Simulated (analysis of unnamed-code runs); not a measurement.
# Formation energy of H_i in KBr

An H interstitial, placed behind a Br atom, on its antibonding side (H_i) in KBr (Fm3̄m), in a supercell of 54 atoms, by LDA. Formation energies are given with chemical potentials of the pure elements. The solid line is the lowest formation energy, dotted lines continue each charge state, and the slope is the charge.

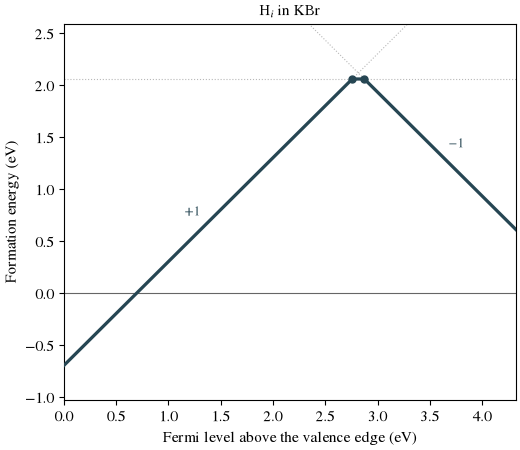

From the valence edge to the conduction edge the lowest charge state goes +1 → 0 → −1. The transition levels are ε(+1/0) = 2.76 eV and ε(0/−1) = 2.87 eV above the valence edge. The range of 0 is narrower than the shift that the finite-size corrections give these levels, so it is uncertain. The formation energy is negative below about 0.7 eV; the crystal would take up the defect until the Fermi level leaves that range.

Charge states from +1 to −1 were run. Only this site was run; in some charge states another one may be lower. The corrections for finite cell size reach 0.35 eV. The gap of 4.32 eV is that of LDA, which is as a rule too small; with a hybrid functional levels can move by an eV or more too. The chemical potential of H is that of the pure element; where a compound with the host's elements holds it more firmly, the true limit is lower, which raises all these energies alike and leaves the levels alone.

Unless a measurement is named, the values are calculated.

Wall times in the study that this comes from, which may hold more runs than are used here (relaxation of atoms, K27HBr27, 55 atoms, k-mesh 1×1×1, cutoff 420 eV), all on 4 threads of Arm Neoverse V1, shared host:

| level | charge | wall time |
| --- | --- | --- |
| LDA | -1 | 6.3 min |
| LDA | +1 | 5.3 min |
| LDA, spin-polarised | 0 | 15 min |
